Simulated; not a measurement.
# Geometry relaxation, with input and output: WSi$_{2}$

WSi$_{2}$ (I4/mmm, 3 atoms in the cell), computed with DFT, PBE, plane-wave PAW, default files, scalar-relativistic, frozen cores, no spin polarisation.

Its volume is 1.04 times that of the source entry. It belongs to a series of runs on one base structure; here: volume scaled by 1.04, ions relaxed. Figures and captions count atoms from 1; the log counts them from 0 in places.

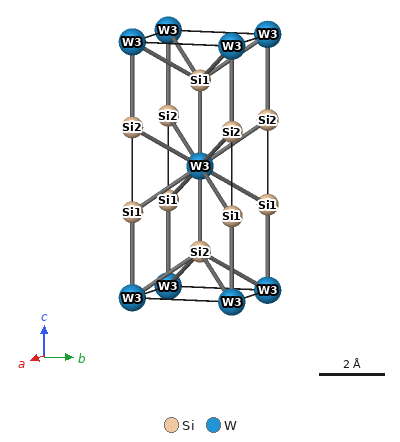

Fig. 1: The input geometry (ball-and-stick view of the cell 2 times as large as that of the calculation, set on its symmetry axes, seen slightly off an axis; atoms are numbered from 1 in the order of the input).

## Input
```yaml
crystal:
  lattice:
    - [-1.628045846, 1.628045846, 3.966468408]
    - [1.628045846, -1.628045846, 3.966468408]
    - [1.628045846, 1.628045846, -3.966468408]
  atoms:
    - { symbol: Si, position: [0.3343886318, 0.3343886318, 0.0] }
    - { symbol: Si, position: [0.6656113682, 0.6656113682, 0.0] }
    - { symbol: W, position: [0.0, 0.0, 0.0] }
kpoints:
  mp_grid: { grid: [20, 20, 20] }
scf:
  occupations: { method: fermi_dirac, width: 0.05 }
hamiltonian:
  xc: pbe
  pseudopotentials: { kind: paw, frozen_core: stored }
output:
  forces: true
  stress: true
  populations: true
  efg: {}
  write_density: true
  write_potential: true
  elf: true
  volumetric_format: npy
relax:
  f_tol: 0.02
  max_steps: 60
```

Run as:
```bash
dft run input.yaml --threads 1 --pin off --max-ram 3072MiB --backend cpu --events-out ev --progress --plain --runs-dir out
```

## Log
```
Warning: output.stress: scf.convergence.dr2_threshold = 1e-7 eV (the SCF's general default) is looser than the 3e-10 eV advised for a printed stress (1e-10 eV for each atom of the cell: 3). What an SCF threshold leaves in a stress goes as its square root, and in the free energy as the threshold itself, and one threshold admits the most on a small cell: of the crystals measured, under no hybrid functional and no lock of the moments, on runs that ended without the residual-converged pass, on stresses that held no estimate of that error, the worst erred by over 100 MPa in a component at 1e-7 eV an atom and by under 5 at 1e-10. Every solve of this run answers to scf.convergence.dr2_threshold, and the tensor of one is reported: a single SCF on the reported geometry and on this run's grids (its basis.xc_grid and basis.ecutrho_ratio typed), with scf.convergence.dr2_threshold at 3e-10 eV or tighter, prints it and tightens no other solve. Else set scf.convergence.dr2_threshold to 3e-10 eV or tighter. The threshold is an SCF's pass mark: one that does not reach it within its budget of iterations ends unconverged, or closes short of it on a stop that the run arms, and scf.convergence.dr2_threshold's page says what that costs each kind of run
W: output.efg is read without spin–orbit coupling, which moves field gradients at and beside such atoms by some per cent and up to a factor of two; PAW files take it under magnetization.noncollinear and magnetization.spin_orbit
Engine: dft, x86_64-unknown-linux-gnu
Pseudopotentials: kind: paw
Pseudopotential: Si, paw, valence charge 4, recommended cutoff 420 eV (normal), Si.paw
Pseudopotential: W, paw, valence charge 14, recommended cutoff 420 eV (normal), W.paw
Functional definition: PBE
  parameter kappa = 0.804
  parameter beta = 0.06672455060314922
  exchange = pbe_x(kappa = kappa, mu = beta*pi^2/3)
  correlation = pbe_c(beta = beta)
Crystal: 3 atoms, lattice volume = 42.053 Å³
Basis set: ecut = 420 eV, 849 PW (Γ), exchange–correlation on 64×64×64 points (8 copies of the dense FFT grid, shifted against one another)
Bands: 15, of which v1, the nominal top of the filled ones, is band 11 counted from 1 (10 counted from 0)
Symmetry: 16 space group operations
Space group: I4/mmm (ITA 139), of the structure as read, at distance tolerance 3.5e-5 Å
k-points: 641 of 8000
Non-local potential: Si, projectors of the file, l = 0: 2, l = 1: 2, l = 2: 2
Non-local potential: W, projectors of the file, l = 0: 3, l = 1: 2, l = 2: 2, l = 3: 1
PAW form: soft (Blöchl's): semilocal exchange-correlation on the pseudo side does not see the compensation charge
PAW one-centre angular grid: Si, 110 points (default); XC on 64 Gauss nodes
PAW one-centre angular grid: W, 590 points (default); XC on 64 Gauss nodes
Initial density: superposition of atomic densities (neutral atoms: chi_scale 0, normalization atom), corrected by the library's trained network
Initial wavefunctions: pseudopotential atomic-orbital guess
Functional: x = pbe(κ = 0.804, μ = 0.2195149727645171), c = pbe(β = 0.06672455060314922)
SCF iter   1: F=—  HF=-11657.443752 eV  |F-HF|=—  |Δ(HF+E_count)|=         —  Δρ=3.25e-3  dr2=1.67e-3  ethr=1.77e-3  ⟨swp⟩=5.3  Hψ=56185  notcnv=0
preconditioner: auto → Kerker (q_TF=auto, 2.449 Å⁻¹)  [metal: Δε(μ)=0.012 eV  Ē_g=7.848 eV  σ=0.050 eV  W_gap=0.06  n_scr=10 (ndim 8)  ℏωp=21.4 eV  f_vac=0.000  D(μ)=0.26/eV (n_scr^D=0)]
SCF iter   2: F=—  HF=-11657.444220 eV  |F-HF|=—  |Δ(HF+E_count)|=   4.69e-4  Δρ=1.85e-3  dr2=6.23e-4  ethr=7.59e-6  ⟨swp⟩=1.1  Hψ=14861  notcnv=0
SCF iter   3: F=—  HF=-11657.444415 eV  |F-HF|=—  |Δ(HF+E_count)|=   1.95e-4  Δρ=2.20e-4  dr2=2.54e-5  ethr=2.83e-6  ⟨swp⟩=2.3  Hψ=14017  notcnv=0
iter 4 did not close the SCF: its close was put off for the readings that it lacked (scf_convergence_deferred on its scf_iter line)
SCF iter   4: F=-11657.444410 eV  HF=-11657.444410 eV  |F-HF|=1.70e-7  |Δ(HF+E_count)|=   5.18e-6  Δρ=7.93e-5  dr2=1.79e-6  ethr=1.15e-7  ⟨swp⟩=2.6  Hψ=13578  notcnv=0
iter 5 did not close the SCF: its close was put off for the readings that it lacked (scf_convergence_deferred on its scf_iter line)
SCF iter   5: F=-11657.444410 eV  HF=-11657.444410 eV  |F-HF|=5.87e-8  |Δ(HF+E_count)|=   1.69e-7  Δρ=1.28e-5  dr2=1.00e-7  ethr=8.12e-9  ⟨swp⟩=2.0  Hψ=13677  notcnv=0
SCF iter   6: F=-11657.444410 eV  HF=-11657.444410 eV  |F-HF|=1.49e-9  |Δ(HF+E_count)|=   9.97e-9  Δρ=2.55e-6  dr2=3.32e-9  ethr=4.56e-10  ⟨swp⟩=6.5  Hψ=56199  notcnv=0
SCF 1 converged in 6 iterations: F = -11657.444410 eV  dr2 = 3.32e-9
  greatest PAW one-centre occupation: 1.000 electrons in one spin orbital (limit 2), on the W atom at site 2 (counted from 0), in its partial waves of l = 0
relax step   1: F+E_penalty+E_count = -11657.44441002 eV  Δ(F+E_penalty+E_count) = +0.000e0 eV  max|allowed force component| = 9.100e-2 eV/Å  Δτ_max = 0.0000 Å  (6 SCF iters, dr2 threshold 1.00e-5 eV, accepted)
Initial density: handed on by an earlier stage of this run
Initial wavefunctions: those handed on with the density
iter 1 solved again at ethr=4.34e-7 eV; its pass at ethr=3.10e-3 eV (dr2=9.54e-5 eV) is discarded
SCF iter   1: F=—  HF=-11657.444888 eV  |F-HF|=—  |Δ(HF+E_count)|=         —  Δρ=3.47e-4  dr2=9.67e-5  ethr=4.34e-7  ⟨swp⟩=2.0  Hψ=37549  notcnv=0
preconditioner: auto → Kerker (q_TF=auto, 2.449 Å⁻¹)  [metal: Δε(μ)=0.057 eV  Ē_g=7.850 eV  σ=0.050 eV  W_gap=0.27  n_scr=10 (ndim 8)  ℏωp=21.4 eV  f_vac=0.000  D(μ)=0.25/eV (n_scr^D=0)]
SCF iter   2: F=—  HF=-11657.444874 eV  |F-HF|=—  |Δ(HF+E_count)|=   1.40e-5  Δρ=1.96e-4  dr2=3.04e-5  ethr=4.34e-7  ⟨swp⟩=1.0  Hψ=9636  notcnv=0
SCF iter   3: F=—  HF=-11657.444865 eV  |F-HF|=—  |Δ(HF+E_count)|=   8.76e-6  Δρ=3.57e-5  dr2=1.27e-6  ethr=1.38e-7  ⟨swp⟩=2.1  Hψ=13077  notcnv=0
SCF iter   4: F=-11657.444865 eV  HF=-11657.444865 eV  |F-HF|=3.27e-9  |Δ(HF+E_count)|=   3.31e-7  Δρ=8.12e-6  dr2=1.74e-8  ethr=2.35e-9  ⟨swp⟩=8.9  Hψ=58614  notcnv=0
SCF 2 converged in 4 iterations: F = -11657.444865 eV  dr2 = 1.74e-8
relax step   2: F+E_penalty+E_count = -11657.44486466 eV  Δ(F+E_penalty+E_count) = -4.546e-4 eV  max|allowed force component| = 7.780e-3 eV/Å  Δτ_max = 0.0046 Å  (4 SCF iters, dr2 threshold 5.18e-7 eV, accepted)
iter 1 solved again at ethr=8.05e-11 eV; its pass at ethr=3.10e-3 eV (dr2=1.77e-8 eV) is discarded
SCF iter   1: F=—  HF=-11657.444861 eV  |F-HF|=—  |Δ(HF+E_count)|=         —  Δρ=8.16e-6  dr2=1.78e-8  ethr=8.05e-11  ⟨swp⟩=1.0  Hψ=34719  notcnv=0
SCF iter   2: F=-11657.444865 eV  HF=-11657.444865 eV  |F-HF|=1.45e-9  |Δ(HF+E_count)|=   3.37e-6  Δρ=5.05e-6  dr2=7.59e-9  ethr=8.05e-11  ⟨swp⟩=7.0  Hψ=48404  notcnv=0
SCF 3 converged in 2 iterations: F = -11657.444865 eV  dr2 = 7.59e-9
relax step   3: F+E_penalty+E_count = -11657.44486466 eV  Δ(F+E_penalty+E_count) = -5.475e-10 eV  max|allowed force component| = 7.779e-3 eV/Å  Δτ_max = 0.0000 Å  (2 SCF iters, accepted)
```

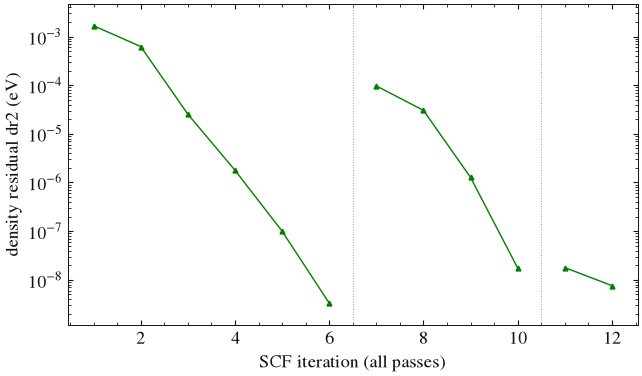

Fig. 2: Convergence of the self-consistent field: density residual dr2 against the SCF iteration. The dotted lines part the SCF passes of the relaxation: geometry steps, rejected trials and re-solves on a re-selected basis. The passes take 6, 4 and 2 iterations.

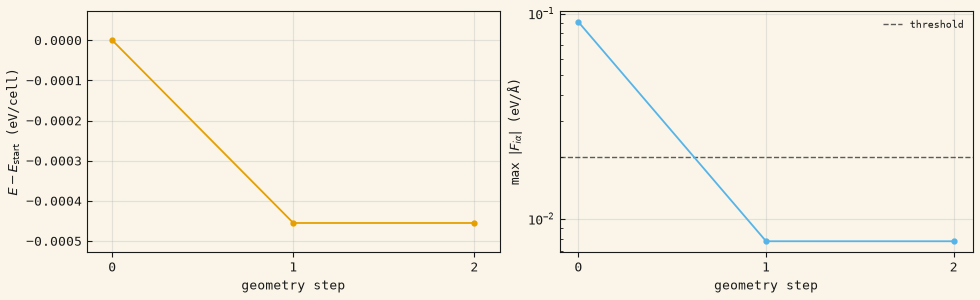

Fig. 3: Progress of the relaxation, step by step (the first geometry is step 0 here and step 1 in the log). Over 2 geometry steps the energy falls by 0.5 meV per cell of the calculation. Largest force component: 0.091 eV/Å at the start, 0.0078 eV/Å at the end. The largest moves, 0.005 Å, are those of Si1 and Si2. W stays in place. The cell stays as it was. Distances before and after: Si1–W3 2.653 → 2.657 Å. The space group stays I4/mmm (No. 139). (Atoms are counted from 1 in the order of the input.)

```
NSCF: frozen V_eff on 641 k-points
the band table was solved once a step of the walk had ended and its energy, with any forces and stress, was formed, with the checks that follow a solve (53503 applications of the Hamiltonian). They found nothing against the state; the energy, forces and stress were not computed again (output.eigenvalues in the input reference)
SCF converged after 2 iterations
Free energy (F): -11657.444865 eV
Harris-Foulkes:  -11657.444865 eV  (|F-HF|=1.45e-9)
Internal energy: -11657.442728 eV  (E = F + TS)
E sigma→0 (E₀):  -11657.443796 eV
Entropy (-TS):   -0.002137 eV (-0.712 meV/atom)
Fermi energy:    15.992814 eV
--- Per-component energies (eV) ---
  E_band       = -95.018426
  E_kinetic    = 537.727087
  E_local      = -973.270202  (includes V_loc(G=0)·N_el)
  E_nonlocal   = 50.178953
  E_hartree    = 378.747084
  E_xc         = -380.581190
  E_vxc        = -336.821140  (∫ρ·V_xc dr)
  E_paw        = -9588.059303  (= ΣΔE_a)
  E_vpaw       = -130.326863  (= ΣTr[D̂ρ^β])
  E_aug_tail   = -0.000041  (compensation charges beyond the density's cutoff)
  E_ewald      = -1682.185116
  E_smearing   = -0.002137  (= −TS)
  E_closure    = 0.000000  (closes the sum)
  Σ components = -11657.444865   (vs F -11657.444865, Δ=0.00e0)
--- Forces (eV/Å), atoms counted from 1 ---
  atom   1  Si    -0.00000000    -0.00000000     0.00777876
  atom   2  Si    -0.00000000    -0.00000000    -0.00777876
  atom   3  W      0.00000000     0.00000000     0.00000000
  max |Σ_I F_I| component: 1.11e-16 eV/Å
--- Stress (GPa, compression-positive) ---
       -4.937883       0.000000       0.000000
        0.000000      -4.937883       0.000000
       -0.000000      -0.000000      -5.596215
  P = ⅓ Tr σ = -5.1573 GPa (-51.573 kbar)
--- PAW observables at the nuclei: V_zz in 10²¹ V/m², potentials from the cell's mean, atoms counted from 1 ---
  atom   1  Si V_zz =    -0.784367   η = 0.0000   by run symmetry: allowed
            electrostatic potential = -1369.468682 V   contact ρ = none
  atom   2  Si V_zz =    -0.784367   η = 0.0000   by run symmetry: allowed
            electrostatic potential = -1369.468682 V   contact ρ = none
  atom   3  W  V_zz =   -13.962510   η = 0.0000   by run symmetry: allowed
            electrostatic potential = -14812.033698 V   contact ρ = none
--- Band table (eV; the first three rows and the last of 641) ---
  k-point 0: bands = ["-57.8567", "-22.1224", "-22.1168", "-22.1168", "2.2619", "9.4013", "12.2221", "12.8645", "13.2785", "13.2785", "16.5811", "18.5293", "18.9580", "18.9580", "19.0902"]
  k-point 1: bands = ["-57.8564", "-22.1215", "-22.1212", "-22.1207", "2.3403", "9.4727", "11.9611", "12.8784", "13.0770", "13.5558", "16.1749", "18.4030", "19.0165", "19.0257", "19.3149"]
  k-point 2: bands = ["-57.8555", "-22.1340", "-22.1321", "-22.1191", "2.5728", "9.6773", "11.5210", "12.5747", "12.9235", "14.0023", "15.2510", "18.1961", "19.1732", "19.1824", "19.7795"]
  k-point 640: bands = ["-57.8566", "-22.1361", "-22.1178", "-22.1178", "4.4482", "5.2232", "12.3793", "13.5488", "15.1758", "15.1758", "15.5269", "15.5269", "16.7435", "20.3539", "20.4347"]
--- Relaxed structure (3 steps of the walk, 3 accepted, 0 SCFs on fresh bases) ---
  F+E_penalty+E_count = -11657.44486466 eV   max|allowed force component| = 7.779e-3 eV/Å
  atoms:
    - { symbol: Si, position: [0.3349678444231586, 0.3349678444231586, 4.92904307414294e-36] }
    - { symbol: Si, position: [0.6650321555768414, 0.6650321555768414, 4.559364843582219e-35] }
    - { symbol: W, position: [3.644559209728461e-20, 3.644559209728458e-20, -5.052269150996513e-35] }
--- Löwdin populations: 3 sites ---
  site symbol       q [e]
     0     Si      3.9471
     1     Si      3.9471
     2      W     13.8714
  spilling = 0.010650 (of n_electrons = 22.000000)
```

## File populations.tsv
```
# site	symbol	l	j	q
# orbitals = lowdin
# n_electrons = 22.000000
# spilling = 0.010650
0	Si	0_3S	-	1.214036
0	Si	1_3P	-	2.733104
1	Si	0_3S	-	1.214036
1	Si	1_3P	-	2.733104
2	W	0_5S	-	1.947112
2	W	0_6S	-	0.522812
2	W	1_5P	-	5.986132
2	W	2_5D	-	5.415361
```

## File rho_z.tsv
```
# z_ang	rho[e/angstrom^3]
# format = dft-planar-average/11
# lattice	-1.628045846	1.628045846	3.966468408
# lattice	1.628045846	-1.628045846	3.966468408
# lattice	1.628045846	1.628045846	-3.966468408
# sites	3
# site	14	0.000000000	-0.000000000	2.657278745
# site	14	0.000000000	0.000000000	5.275658071
# site	74	-0.000000000	-0.000000000	0.000000000
0.000000	7.944610e-1
0.143321	7.907775e-1
0.286642	7.790148e-1
0.429963	7.574929e-1
0.573285	7.246932e-1
0.716606	6.804643e-1
0.859927	6.266835e-1
1.003248	5.670737e-1
1.146569	5.063275e-1
1.289890	4.489983e-1
1.433212	3.986164e-1
1.576533	3.572572e-1
1.719854	3.255442e-1
1.863175	3.029528e-1
2.006496	2.882815e-1
2.149817	2.801755e-1
2.293139	2.776013e-1
2.436460	2.801755e-1
2.579781	2.882815e-1
2.723102	3.029528e-1
2.866423	3.255442e-1
3.009744	3.572572e-1
3.153066	3.986164e-1
3.296387	4.489983e-1
3.439708	5.063275e-1
3.583029	5.670737e-1
3.726350	6.266835e-1
3.869671	6.804643e-1
4.012993	7.246932e-1
4.156314	7.574929e-1
4.299635	7.790148e-1
4.442956	7.907775e-1
```

## File v_z.tsv
```
# z_ang	v_es[eV]	v_tot[eV]
# format = dft-planar-average/11
# xc	pbe
# density_cutoff_ev	1680
# datasets	Si=:simpson_from_first_knot:soft	W=:simpson_from_first_knot:soft
# lattice	-1.628045846	1.628045846	3.966468408
# lattice	1.628045846	-1.628045846	3.966468408
# lattice	1.628045846	1.628045846	-3.966468408
# sites	3
# site	14	0.000000000	-0.000000000	2.657278745
# site	14	0.000000000	0.000000000	5.275658071
# site	74	-0.000000000	-0.000000000	0.000000000
0.000000	-5.090673e0	-1.975964e1
0.143321	-4.892832e0	-1.951507e1
0.286642	-4.305814e0	-1.878890e1
0.429963	-3.349449e0	-1.760290e1
0.573285	-2.056951e0	-1.599207e1
0.716606	-4.742660e-1	-1.400824e1
0.859927	1.341169e0	-1.172904e1
1.003248	3.319779e0	-9.265250e0
1.146569	5.376511e0	-6.753999e0
1.289890	7.407499e0	-4.336554e0
1.433212	9.295663e0	-2.134006e0
1.576533	1.093213e1	-2.351060e-1
1.719854	1.224879e1	1.307237e0
1.863175	1.323624e1	2.477052e0
2.006496	1.392181e1	3.286294e0
2.149817	1.432508e1	3.753276e0
2.293139	1.445656e1	3.902931e0
2.436460	1.432508e1	3.753276e0
2.579781	1.392181e1	3.286294e0
2.723102	1.323624e1	2.477052e0
2.866423	1.224879e1	1.307237e0
3.009744	1.093213e1	-2.351060e-1
3.153066	9.295663e0	-2.134006e0
3.296387	7.407499e0	-4.336554e0
3.439708	5.376511e0	-6.753999e0
3.583029	3.319779e0	-9.265250e0
3.726350	1.341169e0	-1.172904e1
3.869671	-4.742660e-1	-1.400824e1
4.012993	-2.056951e0	-1.599207e1
4.156314	-3.349449e0	-1.760290e1
4.299635	-4.305814e0	-1.878890e1
4.442956	-4.892832e0	-1.951507e1
```

## Trajectory as extended XYZ (Å, eV, eV/Å), 3 frames, from step=1 to step=3
```
3
Lattice="-1.6280 1.6280 3.9665 1.6280 -1.6280 3.9665 1.6280 1.6280 -3.9665" Properties=species:S:1:pos:R:3:forces:R:3 step=1 energy=-11657.44441
Si    0.0000    0.0000    2.6527    0.0000   0.0000   0.0910
Si    0.0000    0.0000    5.2803    0.0000   0.0000  -0.0910
W     0.0000    0.0000    0.0000    0.0000   0.0000   0.0000
3
Lattice="-1.6280 1.6280 3.9665 1.6280 -1.6280 3.9665 1.6280 1.6280 -3.9665" Properties=species:S:1:pos:R:3:forces:R:3 step=2 energy=-11657.44486
Si    0.0000    0.0000    2.6573    0.0000   0.0000   0.0078
Si    0.0000    0.0000    5.2757    0.0000   0.0000  -0.0078
W     0.0000    0.0000    0.0000    0.0000   0.0000   0.0000
3
Lattice="-1.6280 1.6280 3.9665 1.6280 -1.6280 3.9665 1.6280 1.6280 -3.9665" Properties=species:S:1:pos:R:3:forces:R:3 step=3 energy=-11657.44486
Si    0.0000    0.0000    2.6573    0.0000   0.0000   0.0078
Si    0.0000    0.0000    5.2757    0.0000   0.0000  -0.0078
W     0.0000    0.0000    0.0000    0.0000   0.0000   0.0000
```

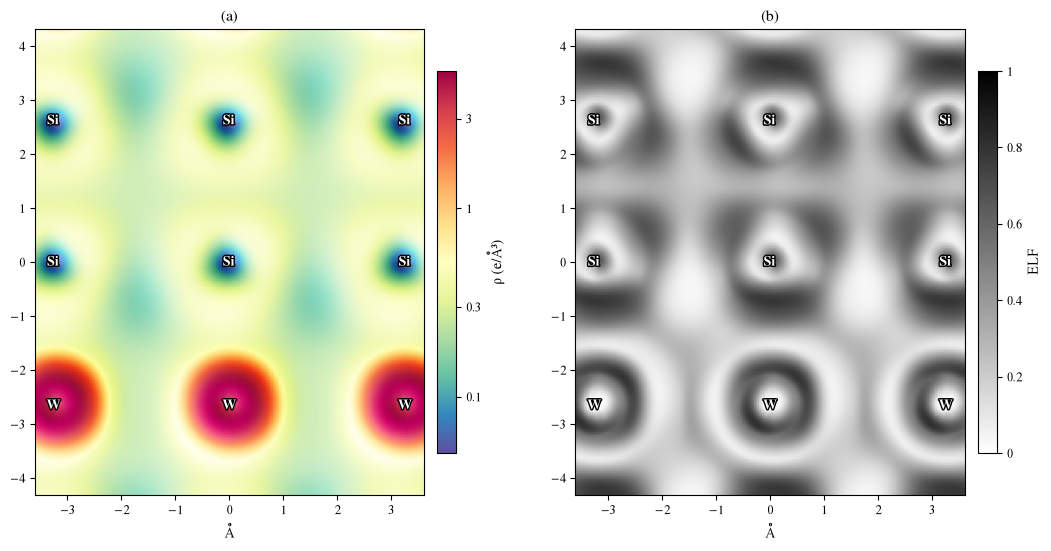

Fig. 4: (a) valence electron density; (b) electron localisation function on the (010) plane of the conventional cell. Atoms in the plane: Si and W. Si–W (2.66 Å): ρ is about 0.4 e/Å³ halfway; the ELF is about 0.45 at the midpoint. Away from the nuclei the density in this plane falls to 0.13 e/Å³ at its lowest. The strong features right at W lie inside the PAW spheres (semicore, d or f shells) and say nothing about bonding. Core electrons are frozen (PAW), so the fields are smoothed inside the atomic spheres.

## Key numbers

| quantity | value |
| --- | --- |
| outcome | converged |
| space group (tolerance 0.01 Å) | I4/mmm (139) |
| electrons treated | 22 |
| free energy | −11657.4449 eV |
| Fermi energy | 15.993 eV |
| pressure | −5.16 GPa |
| final volume | 42.05 Å³ |
| field gradient V_zz (10²¹ V/m²) | Si −0.78, Si −0.78, W −13.96 |
| largest force (length of the vector) at the end, held atoms and coordinates included | 0.008 eV/Å |
| final cell | a = 4.586 Å, b = 4.586 Å, c = 4.586 Å, α = 138.42°, β = 138.42°, γ = 60.27° |
| hardware | 1 thread of Intel Xeon @ 2.50GHz (Skylake/Cascade Lake), 189 GiB of memory available, shared host |
| wall time | 2.2 min |
| peak memory | 0.71 GiB |

## Remarks

The program warns: the field gradients leave out spin–orbit coupling; the SCF threshold is looser than advised for the printed stress. Spin–orbit coupling is left out, which matters for W. The cell is under a tension of 5.2 GPa at this level, so it is not at its equilibrium volume.
